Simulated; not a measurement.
**The substitutional impurity Br_F in KMgF3 (Pm-3m) at charge 0**

Aim: the structure, spin and electronic states of Br_F in KMgF3 (Pm-3m) with charge 0. The model is a cell of 80 host atoms with 1 F taken out and 1 Br put in.

Method: plane-wave PAW DFT, PBE; relaxation and single points of a defect supercell.

## 1. The structure

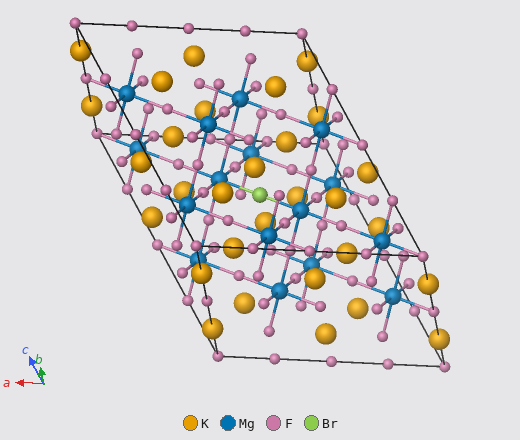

The cell as given, from a free direction (potassium orange, magnesium blue, fluorine pink, bromine green). Some periodic images of atoms are drawn too.

The cell holds 80 atoms: 16 K, 16 Mg, 47 F and 1 Br. Its edges and angles: a = 11.466 Å, b = 11.466 Å, c = 11.466 Å, α = 60.0°, β = 60.0°, γ = 60.0°. It derives from KMgF3 (space group Pm-3m). Nearest the centre at fractional (0.375, 0.625, 0.375): Br26 at 0.00 Å, Mg73 at 2.03 Å, Mg24 at 2.03 Å, F40 at 2.87 Å, K31 at 2.87 Å, K22 at 2.87 Å, F18 at 2.87 Å, F67 at 2.87 Å.

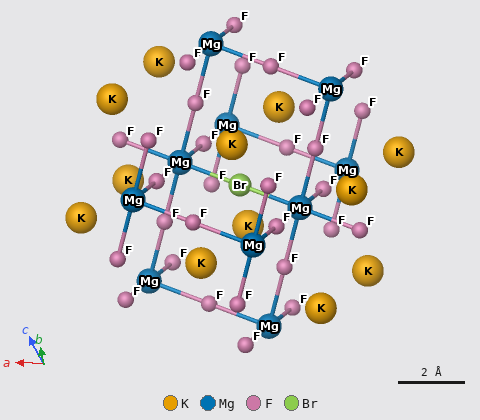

The atoms within 5 Å of the centre.

Structure file:

```xyz
80
Lattice="0.0000 8.1077 8.1077 8.1077 0.0000 8.1077 8.1077 8.1077 0.0000" Properties=species:S:1:pos:R:3 pbc="T T T"
K     2.0269    2.0269    2.0269
K     6.0808    6.0808    6.0808
Mg    0.0000    0.0000    0.0000
Mg    4.0539    4.0539    4.0539
F     4.0539    2.0269    4.0539
F     4.0539    6.0808    4.0539
F     4.0539    4.0539    2.0269
F     4.0539    4.0539    6.0808
F     6.0808    4.0539    4.0539
F     2.0269    4.0539    4.0539
K     6.0808    6.0808    2.0269
K    10.1346   10.1346    6.0808
Mg    4.0539    4.0539    0.0000
Mg    8.1077    8.1077    4.0539
F     8.1077    6.0808    4.0539
F     8.1077   10.1346    4.0539
F     8.1077    8.1077    2.0269
F     8.1077    8.1077    6.0808
F    10.1346    8.1077    4.0539
F     6.0808    8.1077    4.0539
K     6.0808    2.0269    6.0808
K    10.1346    6.0808   10.1346
Mg    4.0539    0.0000    4.0539
Mg    8.1077    4.0539    8.1077
F     8.1077    2.0269    8.1077
Br    8.1077    6.0808    8.1077
F     8.1077    4.0539    6.0808
F     8.1077    4.0539   10.1346
F    10.1346    4.0539    8.1077
F     6.0808    4.0539    8.1077
K    10.1346    6.0808    6.0808
K    14.1885   10.1346   10.1346
Mg    8.1077    4.0539    4.0539
Mg   12.1616    8.1077    8.1077
F    12.1616    6.0808    8.1077
F    12.1616   10.1346    8.1077
F    12.1616    8.1077    6.0808
F    12.1616    8.1077   10.1346
F    14.1885    8.1077    8.1077
F    10.1346    8.1077    8.1077
K     2.0269    6.0808    6.0808
K     6.0808   10.1346   10.1346
Mg    0.0000    4.0539    4.0539
Mg    4.0539    8.1077    8.1077
F     4.0539    6.0808    8.1077
F     4.0539   10.1346    8.1077
F     4.0539    8.1077    6.0808
F     4.0539    8.1077   10.1346
F     6.0808    8.1077    8.1077
F     2.0269    8.1077    8.1077
K     6.0808   10.1346    6.0808
K    10.1346   14.1885   10.1346
Mg    4.0539    8.1077    4.0539
Mg    8.1077   12.1616    8.1077
F     8.1077   10.1346    8.1077
F     8.1077   14.1885    8.1077
F     8.1077   12.1616    6.0808
F     8.1077   12.1616   10.1346
F    10.1346   12.1616    8.1077
F     6.0808   12.1616    8.1077
K     6.0808    6.0808   10.1346
K    10.1346   10.1346   14.1885
Mg    4.0539    4.0539    8.1077
Mg    8.1077    8.1077   12.1616
F     8.1077    6.0808   12.1616
F     8.1077   10.1346   12.1616
F     8.1077    8.1077   10.1346
F     8.1077    8.1077   14.1885
F    10.1346    8.1077   12.1616
F     6.0808    8.1077   12.1616
K    10.1346   10.1346   10.1346
K    14.1885   14.1885   14.1885
Mg    8.1077    8.1077    8.1077
Mg   12.1616   12.1616   12.1616
F    12.1616   10.1346   12.1616
F    12.1616   14.1885   12.1616
F    12.1616   12.1616   10.1346
F    12.1616   12.1616   14.1885
F    14.1885   12.1616   12.1616
F    10.1346   12.1616   12.1616
```

Screening for the image-charge correction: ε∞ = 2.07, ε0 = 7.24, computed on the host (DFPT, PBE).

The cell's shortest repeat is 11.5 Å.

## 2. Geometry, PBE

Random displacements of about 0.05 Å break the site symmetry at the start, so that the relaxation can reach a distorted minimum if there is one. Forces are taken at the zone centre alone.

q0.relax/input.yaml reads:

```yaml
crystal:
  lattice:
    - [0.0, 4.05385588, 4.05385588]
    - [4.05385588, 0.0, 4.05385588]
    - [4.05385588, 4.05385588, 0.0]
  atoms:
    - { symbol: K, position: [0.25, 0.25, 0.25] }
    - { symbol: K, position: [0.75, 0.75, 0.75] }
    - { symbol: Mg, position: [0.0, 0.0, 0.0] }
    - { symbol: Mg, position: [0.5, 0.5, 0.5] }
    - { symbol: F, position: [0.25, 0.75, 0.25] }
    - { symbol: F, position: [0.75, 0.25, 0.75] }
    - { symbol: F, position: [0.25, 0.25, 0.75] }
    - { symbol: F, position: [0.75, 0.75, 0.25] }
    - { symbol: F, position: [0.25, 0.75, 0.75] }
    - { symbol: F, position: [0.75, 0.25, 0.25] }
  supercell: [2, 2, 2]
  defects: [{ substitution: { at: 25, symbol: Br } }]
basis:
  ecutwfc: 420
  xc_grid: 2
hamiltonian:
  xc: pbe
kpoints:
  mp_grid: { grid: [1, 1, 1] }
scf:
  occupations: { method: fixed }
  max_iter: 80
output:
  forces: true
  charged_corrections: { epsilon: 2.07, static_epsilon: 7.24 }
relax:
  f_tol: 0.02
  max_steps: 80
  random_displacement: { amplitude: 0.05, seed: 2244 }
checkpoint:
  write: "../q0.relax.run"
  compress: false
  write_wavefunctions: true
  write_every: 100000
```

On the command line:

```
$ dft run input.yaml --threads 4 --pin off --max-ram 6594MiB --backend cpu --events-out ev --progress --plain --runs-dir out
```

Numbers of over 12 decimals in the logs are rounded to 6 here.

The program printed:

```text
[... repeated set-up lines and file paths are left out, and long positions are rounded to six places ...]
Engine: dft, aarch64-unknown-linux-gnu
Pseudopotentials: kind: paw
Pseudopotential: K, paw, valence charge 9, recommended cutoff 420 eV (normal), K.paw
Pseudopotential: Mg, paw, valence charge 10, recommended cutoff 420 eV (normal), Mg.paw
Pseudopotential: F, paw, valence charge 7, recommended cutoff 420 eV (normal), F.paw
Pseudopotential: Br, paw, valence charge 7, recommended cutoff 420 eV (normal), Br.paw
Functional definition: PBE
  parameter kappa = 0.804
  parameter beta = 0.066725
  exchange = pbe_x(kappa = kappa, mu = beta*pi^2/3)
  correlation = pbe_c(beta = beta)
Crystal: 80 atoms, lattice volume = 1065.921 Å³
Basis set: ecut = 420 eV, 20827 PW (Γ), exchange–correlation on 160×160×160 points (8 copies of the dense FFT grid, shifted against one another)
Bands: 400, of which v1, the nominal top of the filled ones, is band 320 counted from 1 (319 counted from 0)
Symmetry: 1 space group operations
k-points: 1
Non-local potential: K, projectors of the file, l = 0: 3, l = 1: 2, l = 2: 2
Non-local potential: Mg, projectors of the file, l = 0: 3, l = 1: 2, l = 2: 1
Non-local potential: F, projectors of the file, l = 0: 2, l = 1: 2, l = 2: 1
Non-local potential: Br, projectors of the file, l = 0: 2, l = 1: 2, l = 2: 2
PAW form: soft (Blöchl's): semilocal exchange-correlation on the pseudo side does not see the compensation charge
PAW one-centre angular grid: K, 110 points (default); XC on 64 Gauss nodes
PAW one-centre angular grid: Mg, 110 points (default); XC on 64 Gauss nodes
PAW one-centre angular grid: F, 110 points (default); XC on 64 Gauss nodes
PAW one-centre angular grid: Br, 110 points (default); XC on 64 Gauss nodes
Initial density: superposition of atomic densities (neutral atoms: chi_scale 0, normalization atom), corrected by the library's trained network
Initial wavefunctions: pseudopotential atomic-orbital guess
Functional: x = pbe(κ = 0.804, μ = 0.219515), c = pbe(β = 0.066725)
SCF iter   1: F=—  HF=-96285.328192 eV  |F-HF|=—  |Δ(HF+E_count)|=         —  Δρ=6.89e-4  dr2=5.31e-3  ethr=1.77e-3  ⟨swp⟩=6.0  Hψ=1348  notcnv=0  defer=75
preconditioner: auto → Resta (q_TF=auto, 2.506 Å⁻¹)  ε∞=2.9  [insulator: Δε(μ)=6.240 eV  Ē_g=17.857 eV  n_scr=282 (ndim 8)  ℏωp=24.9 eV  f_vac=0.040  ε∞_Penn≈2.9]
SCF iter   2: F=—  HF=-96285.338441 eV  |F-HF|=—  |Δ(HF+E_count)|=   1.02e-2  Δρ=4.07e-4  dr2=1.83e-3  ethr=8.30e-7  ⟨swp⟩=3.0  Hψ=878  notcnv=0  defer=78
SCF iter   3: F=—  HF=-96285.340219 eV  |F-HF|=—  |Δ(HF+E_count)|=   1.78e-3  Δρ=2.76e-4  dr2=5.87e-4  ethr=2.85e-7  ⟨swp⟩=2.0  Hψ=626  notcnv=0  defer=78
SCF iter   4: F=—  HF=-96285.340128 eV  |F-HF|=—  |Δ(HF+E_count)|=   9.16e-5  Δρ=5.37e-5  dr2=3.34e-5  ethr=9.17e-8  ⟨swp⟩=2.0  Hψ=569  notcnv=0  defer=78
iter 5 did not close the SCF: its close was put off for the readings that it lacked (scf_convergence_deferred on its scf_iter line)
SCF iter   5: F=-96285.340127 eV  HF=-96285.340127 eV  |F-HF|=1.24e-7  |Δ(HF+E_count)|=   7.78e-7  Δρ=1.97e-5  dr2=4.69e-6  ethr=5.22e-9  ⟨swp⟩=2.0  Hψ=522  notcnv=0  defer=78
SCF iter   6: F=-96285.340127 eV  HF=-96285.340128 eV  |F-HF|=4.41e-7  |Δ(HF+E_count)|=   7.98e-7  Δρ=1.03e-5  dr2=6.53e-7  ethr=7.33e-10  ⟨swp⟩=2.0  Hψ=1300  notcnv=0
SCF 1 converged in 6 iterations: F = -96285.340127 eV  dr2 = 6.53e-7
  greatest PAW one-centre occupation: 1.000 electrons in one spin orbital (limit 2), on the Mg atom at site 23 (counted from 0), in its partial waves of l = 1
relax step   1: F+E_penalty+E_count = -96285.34012709 eV  Δ(F+E_penalty+E_count) = +0.000e0 eV  max|allowed force component| = 8.203e0 eV/Å  Δτ_max = 0.0000 Å  (6 SCF iters, dr2 threshold 1.00e-5 eV, accepted)
[... the SCF cycles and remarks between the steps are left out from here to the last step ...]
relax step   2: F+E_penalty+E_count = -96287.64814728 eV  Δ(F+E_penalty+E_count) = -2.308e0 eV  max|allowed force component| = 2.415e0 eV/Å  Δτ_max = 0.1967 Å  (6 SCF iters, dr2 threshold 1.00e-4 eV, accepted)
relax step   3: F+E_penalty+E_count = -96288.57209563 eV  Δ(F+E_penalty+E_count) = -9.239e-1 eV  max|allowed force component| = 2.108e-1 eV/Å  Δτ_max = 0.1986 Å  (6 SCF iters, dr2 threshold 1.00e-4 eV, accepted)
relax step   4: F+E_penalty+E_count = -96288.58688371 eV  Δ(F+E_penalty+E_count) = -1.479e-2 eV  max|allowed force component| = 2.568e-2 eV/Å  Δτ_max = 0.0358 Å  (6 SCF iters, dr2 threshold 2.78e-6 eV, accepted)
SCF iter   1: F=—  HF=-96288.583789 eV  |F-HF|=—  |Δ(HF+E_count)|=         —  Δρ=3.02e-4  dr2=6.55e-4  ethr=1.48e-6  ⟨swp⟩=5.0  Hψ=693  notcnv=0  defer=78
SCF iter   2: F=—  HF=-96288.583614 eV  |F-HF|=—  |Δ(HF+E_count)|=   1.75e-4  Δρ=1.38e-4  dr2=1.25e-4  ethr=1.02e-7  ⟨swp⟩=2.0  Hψ=475  notcnv=0  defer=76
SCF iter   3: F=—  HF=-96288.583562 eV  |F-HF|=—  |Δ(HF+E_count)|=   5.26e-5  Δρ=2.41e-5  dr2=3.92e-6  ethr=1.96e-8  ⟨swp⟩=3.0  Hψ=578  notcnv=0  defer=71
SCF iter   4: F=—  HF=-96288.587183 eV  |F-HF|=—  |Δ(HF+E_count)|=   3.62e-3  Δρ=1.17e-5  dr2=9.23e-7  ethr=6.12e-10  ⟨swp⟩=2.0  Hψ=649  notcnv=0  defer=71
SCF iter   5: F=—  HF=-96288.587183 eV  |F-HF|=—  |Δ(HF+E_count)|=   1.19e-7  Δρ=4.03e-6  dr2=1.30e-7  ethr=1.44e-10  ⟨swp⟩=2.0  Hψ=569  notcnv=0  defer=71
SCF iter   6: F=-96288.587183 eV  HF=-96288.587183 eV  |F-HF|=1.56e-9  |Δ(HF+E_count)|=   1.15e-8  Δρ=8.36e-7  dr2=8.71e-9  ethr=1.56e-11  ⟨swp⟩=4.0  Hψ=1177  notcnv=0
SCF 5 converged in 6 iterations: F = -96288.587183 eV  dr2 = 8.71e-9
relax step   5: F+E_penalty+E_count = -96288.58718254 eV  Δ(F+E_penalty+E_count) = -2.988e-4 eV  max|allowed force component| = 1.118e-3 eV/Å  Δτ_max = 0.0050 Å  (6 SCF iters, accepted)
NSCF: frozen V_eff on 1 k-points
the band table was solved once a step of the walk had ended and its energy, with any forces and stress, was formed, with the checks that follow a solve (1615 applications of the Hamiltonian). They found nothing against the state; [...]
SCF converged after 6 iterations
Free energy (F): -96288.587183 eV
Harris-Foulkes:  -96288.587183 eV  (|F-HF|=1.56e-9)
Internal energy: -96288.587183 eV  (E = F + TS)
E sigma→0 (E₀):  -96288.587183 eV
Fermi energy:    3.790523 eV
--- Per-component energies (eV) ---
  E_band       = -8191.112150
  E_kinetic    = 15218.978349
  E_local      = -60697.162738  (includes V_loc(G=0)·N_el)
  E_nonlocal   = 5242.435955
  E_hartree    = 22146.035825
  E_xc         = -6696.478576
  E_vxc        = -8218.347410  (∫ρ·V_xc dr)
  E_paw        = -28864.379253  (= ΣΔE_a)
  E_vpaw       = -4029.189909  (= ΣTr[D̂ρ^β])
  E_aug_tail   = 0.098627  (compensation charges beyond the density's cutoff)
  E_ewald      = -42638.115372
  E_smearing   = -0.000000  (= −TS)
  E_closure    = -0.000000  (closes the sum)
  Σ components = -96288.587183   (vs F -96288.587183, Δ=0.00e0)
--- Forces (eV/Å), atoms counted from 1 ---
  atom   1  K      0.00007297    -0.00025985     0.00001158
  atom   2  K     -0.00020187     0.00009202    -0.00010611
  [... 15 atoms left out ...]
  atom  18  F      0.00006859     0.00015044     0.00031019
  [... 3 atoms left out ...]
  atom  22  K      0.00030372    -0.00005475     0.00041731
  [... 1 atom left out ...]
  atom  24  Mg    -0.00000783     0.00047953    -0.00016915
  [... 1 atom left out ...]
  atom  26  Br     0.00047507    -0.00000354    -0.00084588
  [... 1 atom left out ...]
  atom  28  F     -0.00001914     0.00044018    -0.00043536
  [... 11 atoms left out ...]
  atom  40  F     -0.00046818    -0.00005354     0.00008805
  [... 8 atoms left out ...]
  atom  49  F      0.00033052    -0.00027542     0.00000913
  [... 11 atoms left out ...]
  atom  61  K     -0.00003053    -0.00004972     0.00010300
  [... 5 atoms left out ...]
  atom  67  F     -0.00012587    -0.00036595    -0.00047855
  [... 5 atoms left out ...]
  atom  73  Mg     0.00027624    -0.00041451    -0.00023626
  [... 7 atoms left out ...]
  max |Σ_I F_I| component: 2.96e-5 eV/Å
--- Band table (eV) ---
  k-point 0: bands = ["-68.5644", "-68.5644", "-68.5643", "-68.5642", [... 392 left out ...] "15.0958", "15.0958", "15.1064", "15.1352"]
--- Relaxed structure (5 steps of the walk, 5 accepted, 0 SCFs on fresh bases) ---
  F+E_penalty+E_count = -96288.58718254 eV   max|allowed force component| = 1.118e-3 eV/Å
  atoms:
    - { symbol: K, position: [0.121304, 0.130962, 0.121266] }
    - { symbol: K, position: [0.375058, 0.361018, 0.375088] }
    [... 15 atoms left out ...]
    - { symbol: F, position: [0.389781, 0.359713, 0.640037] }
    [... 3 atoms left out ...]
    - { symbol: K, position: [0.375063, 0.888430, 0.375096] }
    [... 1 atom left out ...]
    - { symbol: Mg, position: [0.227318, 0.772480, 0.227282] }
    [... 1 atom left out ...]
    - { symbol: Br, position: [0.375424, 0.624746, 0.374727] }
    [... 1 atom left out ...]
    - { symbol: F, position: [0.360217, 0.889928, 0.109836] }
    [... 11 atoms left out ...]
    - { symbol: F, position: [0.389796, 0.609999, 0.640075] }
    [... 8 atoms left out ...]
    - { symbol: F, position: [0.640291, 0.359515, 0.389900] }
    [... 11 atoms left out ...]
    - { symbol: K, position: [0.639005, 0.624694, 0.111151] }
    [... 5 atoms left out ...]
    - { symbol: F, position: [0.640311, 0.609835, 0.389930] }
    [... 5 atoms left out ...]
    - { symbol: Mg, position: [0.522878, 0.476927, 0.522826] }
    [... 7 atoms left out ...]
```

Wall time 45 s (4 threads of Arm Neoverse V2, shared host); peak memory 1.6 GiB.

Relaxation path:

| step | energy less that of the first step (eV) | largest force component (eV/Å) |
| --- | --- | --- |
| 1 | 0.0000 | 8.2029 |
| 2 | -2.3080 | 2.4147 |
| 3 | -3.2320 | 0.2108 |
| 4 | -3.2468 | 0.0257 |
| 5 | -3.2471 | 0.0011 |

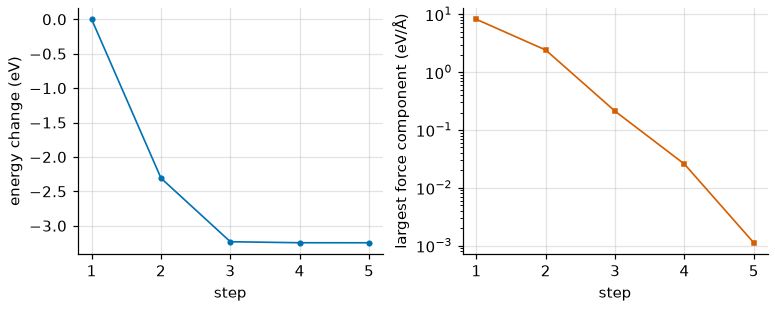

Energy and largest force along the relaxation.

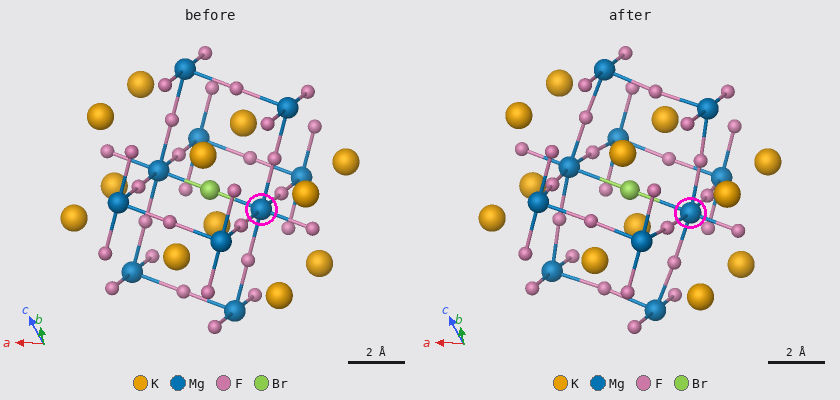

Before and after: the atoms that start within 5 Å of the centre. Mg24, which moves most, is ringed if it is among them.

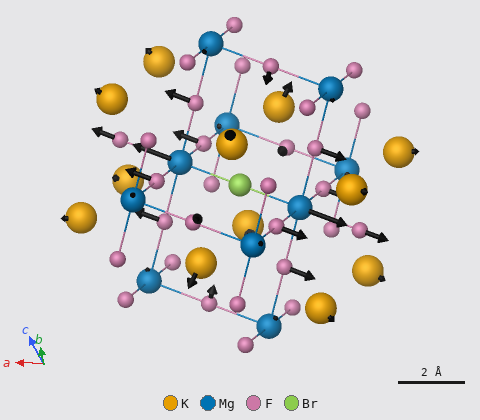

Displacements in the relaxation from the typed sites near the centre, exaggerated, the mean shift taken out; the longest in the cell stands for 0.37 Å.

The atoms that moved most (Å, from the sites as typed, ahead of the random displacement, the mean shift of all atoms taken out):

| atom | dx | dy | dz | length |
| --- | --- | --- | --- | --- |
| Mg24 | 0.000 | -0.369 | 0.000 | 0.369 |
| Mg73 | 0.000 | 0.369 | 0.000 | 0.369 |
| F28 | 0.000 | -0.244 | 0.003 | 0.244 |
| F67 | 0.000 | 0.244 | 0.003 | 0.244 |
| F30 | -0.003 | -0.244 | 0.000 | 0.244 |
| F49 | -0.003 | 0.244 | 0.000 | 0.244 |
| F29 | 0.003 | -0.241 | 0.000 | 0.241 |
| F40 | 0.003 | 0.241 | 0.000 | 0.241 |

The largest force component ends at 0.0011 eV/Å, within the tolerance of 0.02 eV/Å. The energy fell by 3.25 eV, counted from the randomly displaced start.

Neighbours of Br26 at the end:

| atom | distance (Å) |
| --- | --- |
| Mg24 | 2.396 |
| Mg73 | 2.396 |
| K61 | 3.022 |
| K22 | 3.023 |
| K2 | 3.024 |
| K31 | 3.025 |
| F67 | 3.044 |
| F28 | 3.044 |
| F49 | 3.044 |
| F30 | 3.044 |
| F40 | 3.045 |
| F29 | 3.045 |
| F18 | 3.045 |
| F27 | 3.045 |

(Part 1 of 2 ends here.)

[Logs are printed without paths, hosts, clocks, repeated set-up lines and the standing remarks that a program may print on its own settings, such as how far it seeks lower states.]

[Hosts, paths, dates, database ids (printed as entryN), source tags and the programs' standing remarks are cut or masked in the printed files.]

[A defect's name tells the site on which it was built; relaxed atoms can leave that site.]

[For some hosts the program warned that the k-mesh of the response run may be too coarse for force constants and the static dielectric constant; such warnings are not shown here.]
